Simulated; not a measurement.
**V(NH2)3 (VN3H6) (triplet): a spread of methods and bases**

Aim: run V(NH2)3 (VN3H6) (triplet) under a spread of inputs, and see what each costs and gives.

Computed with an electronic-structure code, Gaussian basis. Level: the settings change from run to run.

## (1) The molecule

The geometry comes from an earlier relaxation with PBE-D4/def2-SVP; it is a stationary point, not always the lowest conformer.

10 atoms, charge 0, spin multiplicity 3.

Atoms are counted from 1 here; the program's logs count them from 0.

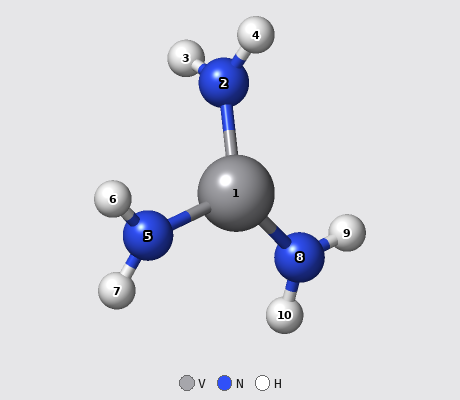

The structure; vanadium grey, nitrogen blue, hydrogen white; atoms are numbered from 1 in the order of the file.

## (2) RPA/6-31G*

Options: atoms shaken by 0.08 Å, the search for lower states set to off.

in.yaml

```yaml
crystal:
  periodic: [false, false, false]
  atoms:
    - {symbol: V, position_ang: [-0.132638, -0.035755, 0.225931]}
    - {symbol: N, position_ang: [1.582526, 0.075661, 0.155948]}
    - {symbol: H, position_ang: [2.116342, 0.001857, -0.661786]}
    - {symbol: H, position_ang: [2.285204, 0.087157, 0.879810]}
    - {symbol: N, position_ang: [-0.997592, 1.625131, 0.034626]}
    - {symbol: H, position_ang: [-0.438319, 2.510761, 0.246226]}
    - {symbol: H, position_ang: [-1.724705, 1.897561, -0.606555]}
    - {symbol: N, position_ang: [-0.919876, -1.620121, 0.030584]}
    - {symbol: H, position_ang: [-0.487475, -2.661869, 0.056142]}
    - {symbol: H, position_ang: [-1.683080, -1.853965, -0.560998]}
basis:
  gaussian: {orbitals: "6-31G*"}
magnetization: {spin_polarized: true, initial_magnetization: 2}
hamiltonian: {xc: {name: PBE}}
correlation: {method: rpa}
scf: {lower_state_search: off}
```

The run is started by

```sh
dft run in.yaml --threads 4 --pin off --events-out ev --progress --plain --max-ram 8704MiB
```

The program printed:

```text
Functional definition: PBE
  name "PBE"
  cite "Perdew, Burke & Ernzerhof, Phys. Rev. Lett. 77, 3865 (1996) doi:10.1103/PhysRevLett.77.3865"
  parent pbe
  parameter kappa = 0.804
  parameter beta = 0.06672455060314922
  exchange = pbe_x(kappa = kappa, mu = beta*pi^2/3)
  correlation = pbe_c(beta = beta)
these checks for a lower state are left out or cut short: stability, starts, cluster_reference, orbital_swaps, neighbouring_geometries, increment
988 factors; integrals over basis functions are off by at most 1.2e-3 eV
mean field evaluation 1: about -30219.3070 eV, gradient 7.6e1 eV
mean field evaluation 2: about -30219.3014 eV, gradient 7.6e1 eV
mean field evaluation 4: about -30182.6095 eV, gradient 8.9e1 eV
mean field evaluation 8: about -30242.0718 eV, gradient 8.7e-2 eV
mean field -30242.07080030 eV, -1111.3756030993 hartree, gradient 1.2e-6 eV, S^2 2.020631; 0 other end points of the search recorded, 0 dependent functions left out
8 core orbitals not correlated: weight in the atoms' cores, before any rotation towards them, 1.000 or more for the frozen orbitals, at most 0.000 for the correlated occupied ones
reference -30191.73799549 eV, -1109.5259066394 hartree; 18, 16 occupied and 67, 69 virtual orbitals, 988 factors
Total energy: -30226.80205336 eV, -1110.8144869985 hartree
Checks for a lower state left out: stability, starts, cluster_reference, orbital_swaps, neighbouring_geometries, increment
```

Run time: 1.1 s. Hardware: 4 threads of Intel Xeon 6975P-C, shared host.

⟨S²⟩ 2.021.

## (3) SVWN5/STO-3G

This run has atoms shaken by 0.03 Å, high accuracy.

in.yaml

```yaml
crystal:
  periodic: [false, false, false]
  atoms:
    - {symbol: V, position_ang: [-0.068927, 0.024709, 0.381820]}
    - {symbol: N, position_ang: [1.788176, -0.001515, 0.112800]}
    - {symbol: H, position_ang: [2.245879, -0.026983, -0.698473]}
    - {symbol: H, position_ang: [2.352238, 0.040209, 0.993095]}
    - {symbol: N, position_ang: [-0.906441, 1.599030, 0.016112]}
    - {symbol: H, position_ang: [-0.389692, 2.522682, 0.198058]}
    - {symbol: H, position_ang: [-1.685693, 1.830989, -0.591517]}
    - {symbol: N, position_ang: [-0.942030, -1.589980, -0.002958]}
    - {symbol: H, position_ang: [-0.462276, -2.567207, 0.214087]}
    - {symbol: H, position_ang: [-1.745826, -1.828959, -0.549997]}
basis:
  gaussian: {orbitals: STO-3G}
magnetization: {spin_polarized: true, initial_magnetization: 2}
hamiltonian: {xc: {name: SVWN5}}
accuracy: high
scf: {omitted_lower_state_checks: [starts]}
output: {forces: true}
```

The command is unchanged.

The program printed (excerpt; [...] marks lines left out):

```text
Functional definition: SVWN5
  name "SVWN5"
  cite "Dirac, Proc. Camb. Phil. Soc. 26, 376 (1930) doi:10.1017/S0305004100016108"
  cite "Slater, Phys. Rev. 81, 385 (1951) doi:10.1103/PhysRev.81.385"
  cite "Vosko, Wilk & Nusair, Can. J. Phys. 58, 1200 (1980) doi:10.1139/p80-159"
[...]
906 factors; integrals over basis functions are off by at most 3.3e-9 eV
[...]
mean field -29829.99254034 eV, -1096.2320063622 hartree, gradient 6.0e-8 eV, S^2 2.018128; 0 other end points of the search recorded, 0 dependent functions left out
[...]
reference -29829.99254314 eV, -1096.2320064653 hartree; 26, 24 occupied and 13, 15 virtual orbitals, 906 factors
Total energy: -29829.99254314 eV, -1096.2320064653 hartree
Atom 0 at    -0.068927     0.024709     0.381820 Å, force     0.067785    -1.226256    -2.049681 eV/Å
Atom 1 at     1.788176    -0.001515     0.112800 Å, force    -7.828456     0.295941     7.233708 eV/Å
Atom 2 at     2.245879    -0.026983    -0.698473 Å, force     4.258827    -0.185849    -6.066771 eV/Å
Atom 3 at     2.352238     0.040209     0.993095 Å, force     0.588617    -0.029159    -0.571978 eV/Å
Atom 4 at    -0.906441     1.599030     0.016112 Å, force     3.110829    -1.136204     1.638542 eV/Å
Atom 5 at    -0.389692     2.522682     0.198058 Å, force    -0.512572    -0.738058    -0.055001 eV/Å
Atom 6 at    -1.685693     1.830989    -0.591517 Å, force    -1.418215     0.179833    -1.012979 eV/Å
Atom 7 at    -0.942030    -1.589980    -0.002958 Å, force     4.747923     1.009879     2.625208 eV/Å
Atom 8 at    -0.462276    -2.567207     0.214087 Å, force    -0.849143     2.027404    -0.296536 eV/Å
Atom 9 at    -1.745826    -1.828959    -0.549997 Å, force    -2.165594    -0.197532    -1.444511 eV/Å
Dipole moment:     0.080162     0.046663    -0.108383 e Å
Checks for a lower state left out: starts
```

Run time: 1 s. Hardware: 4 threads of Intel Xeon 6975P-C, shared host.

Largest force 10.663 eV/Å, dipole 0.69 D, ⟨S²⟩ 2.018.

## (4) wB97/def2-mTZVPP

This run has multiplicity 5.

in.yaml

```yaml
crystal:
  periodic: [false, false, false]
  atoms:
    - {symbol: V, position_ang: [-0.115841, 0.000884, 0.352881]}
    - {symbol: N, position_ang: [1.725875, -0.008711, 0.160514]}
    - {symbol: H, position_ang: [2.278112, -0.009378, -0.706288]}
    - {symbol: H, position_ang: [2.368409, -0.006058, 0.965066]}
    - {symbol: N, position_ang: [-0.920652, 1.642172, 0.009987]}
    - {symbol: H, position_ang: [-0.449759, 2.538360, 0.187011]}
    - {symbol: H, position_ang: [-1.735000, 1.817990, -0.589813]}
    - {symbol: N, position_ang: [-0.931664, -1.635331, 0.012667]}
    - {symbol: H, position_ang: [-0.465567, -2.534706, 0.185967]}
    - {symbol: H, position_ang: [-1.753913, -1.805222, -0.577993]}
basis:
  gaussian: {orbitals: def2-mTZVPP}
magnetization: {spin_polarized: true, initial_magnetization: 4}
hamiltonian: {xc: {name: wB97}}
output: {forces: true}
```

Same command.

The program printed (excerpt; [...] marks lines left out):

```text
Functional definition: wB97
  name "wB97"
  cite "Chai & Head-Gordon, J. Chem. Phys. 128, 084106 (2008) doi:10.1063/1.2834918"
  cite "Becke, J. Chem. Phys. 107, 8554 (1997) doi:10.1063/1.475007"
[...]
  # The coefficients of nought are those of the uniform gas.
[...]
      + integral(e_c_pw_opposite_spin*poly(b97_u_opposite, 1, cos1, cos2, cos3, cos4))
1168 factors; their error is unknown
436 factors; integrals over basis functions are off by at most 1.7e-5 eV
[...]
mean field -30253.88985742 eV, -1111.8099454369 hartree, gradient 2.2e-5 eV, S^2 6.011467; 6 other end points of the search recorded, 0 dependent functions left out
[...]
reference -30253.88986079 eV, -1111.8099455608 hartree; 27, 23 occupied and 108, 112 virtual orbitals, 1168 factors
Total energy: -30253.88986079 eV, -1111.8099455608 hartree
Atom 0 at    -0.115841     0.000884     0.352881 Å, force     2.196523     3.986421     1.982521 eV/Å
Atom 1 at     1.725875    -0.008711     0.160514 Å, force     2.292628    -0.554521    -0.514062 eV/Å
Atom 2 at     2.278112    -0.009378    -0.706288 Å, force    -0.199255     0.078351     0.655298 eV/Å
Atom 3 at     2.368409    -0.006058     0.965066 Å, force    -0.305960    -0.011591    -0.595635 eV/Å
Atom 4 at    -0.920652     1.642172     0.009987 Å, force    -1.595340     2.018386    -0.622376 eV/Å
Atom 5 at    -0.449759     2.538360     0.187011 Å, force    -0.481934    -0.560188    -0.001549 eV/Å
Atom 6 at    -1.735000     1.817990    -0.589813 Å, force     0.674939     0.088467     0.239050 eV/Å
Atom 7 at    -0.931664    -1.635331     0.012667 Å, force    -2.545048    -5.041876    -1.324159 eV/Å
Atom 8 at    -0.465567    -2.534706     0.185967 Å, force    -0.334432     0.128612     0.137575 eV/Å
Atom 9 at    -1.753913    -1.805222    -0.577993 Å, force     0.297881    -0.132060     0.043338 eV/Å
Dipole moment:    -0.266792    -0.920684    -0.140248 e Å
```

It took 12 s on 4 threads of Intel Xeon 6975P-C, shared host; peak memory 0.57 GiB.

Largest force 5.801 eV/Å, dipole 4.65 D, ⟨S²⟩ 6.011.

## (5) The runs in one table

| level | charge | multiplicity | geometry | functions | energy (eV) | time |
| --- | --- | --- | --- | --- | --- | --- |
| RPA/6-31G* | 0 | 3 | shaken | 93 | -30226.802 | 1.1 s |
| SVWN5/STO-3G | 0 | 3 | shaken | 39 | -29829.993 | 1 s |
| wB97/def2-mTZVPP | 0 | 5 | relaxed | 135 | -30253.890 | 12 s |

## (6) Results

| quantity | value |
| --- | --- |
| runs | 3 |
| quickest | SVWN5/STO-3G, 1 s |
| slowest | wB97/def2-mTZVPP, 12 s |

In words: The runs differ in state or geometry as well as level, so their energies can't be set against each other. wB97/def2-mTZVPP took 12 times as long as SVWN5/STO-3G. The jobs differ in tasks and options as well as level.
